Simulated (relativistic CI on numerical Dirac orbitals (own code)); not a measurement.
```
atom Mo  Z=42  charge=4  electrons=38
nucleus A=98  rms_radius_fm=4.4091
hamiltonian dirac-coulomb  breit=on  qed=on  c_scale=1
orbitals kli  potential=per-configuration
slater_scale 0.85
correlation p86
mixing off
configurations
  [Kr] 4d2
  [Kr] 4d 5s
  [Kr] 4d 4f
  [Kr] 4d 5p
  [Ar] 3d10 4s2 4p5 4d3
  [Kr] 5s2
  [Kr] 4f2
  [Kr] 4d 5d
  [Kr] 4d 6s
  [Kr] 5s 5p
  [Kr] 4d 6p
  [Ar] 3d10 4s2 4p4 4d4
  [Kr] 4d 5f
  [Kr] 4d 6d
  [Kr] 4d 7s
  [Kr] 4d 5g
  [Kr] 5p2
  [Kr] 4d 7p
  [Kr] 4d 6f
  [Ar] 3d10 4s2 4p5 4d2 4f
  [Kr] 5s 5d
  [Ar] 3d10 4s 4p6 4d3
  [Kr] 4f 5s
  [Kr] 5p 5d
  [Kr] 4f 5p
  [Ar] 3d10 4s2 4p5 4d2 5s
  [Ar] 3d10 4s2 4p5 4d2 5p
end
```

Run as (the task file carries these settings):
```bash
python run_levels.py task.json out
```

The calculation used Dirac CI, KLI exchange-only orbitals, Breit term, model QED, valence Slater integrals scaled by 0.85, a P86 correlation estimate for each configuration, no mixing between configurations (radial Dirac CI code).

The plot shows absorption lines from the lowest level (oscillator strengths f):

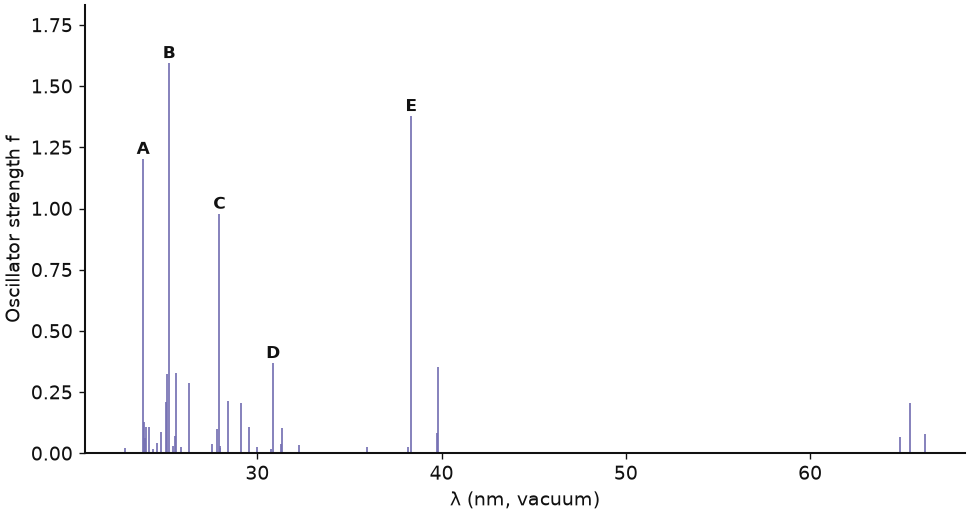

The lettered lines are A: 4p⁵ 4d³ ³D°₁ ← 4p⁶ 4d² ³F₂, 23.80 nm, f = 1.2; B: 4p⁵ 4d³ ³F°₂ ← 4p⁶ 4d² ³F₂, 25.22 nm, f = 1.6; C: 4p⁵ 4d³ ³G°₃ ← 4p⁶ 4d² ³F₂, 27.94 nm, f = 0.98; D: 4p⁶ 4d 5f ³G°₃ ← 4p⁶ 4d² ³F₂, 30.86 nm, f = 0.37; E: 4p⁶ 4d 4f ³G°₃ ← 4p⁶ 4d² ³F₂, 38.36 nm, f = 1.4. The strongest, B, lies in the extreme ultraviolet region.

Known limits: configurations can be misplaced by up to about 7 % of their energy; only a limited list of configurations is included, so lower levels can be missing; only lines among the lowest 390 of 1638 levels are drawn.

Time and hardware: the calculation behind this took 3.5 s of wall time on one thread (processor not recorded).
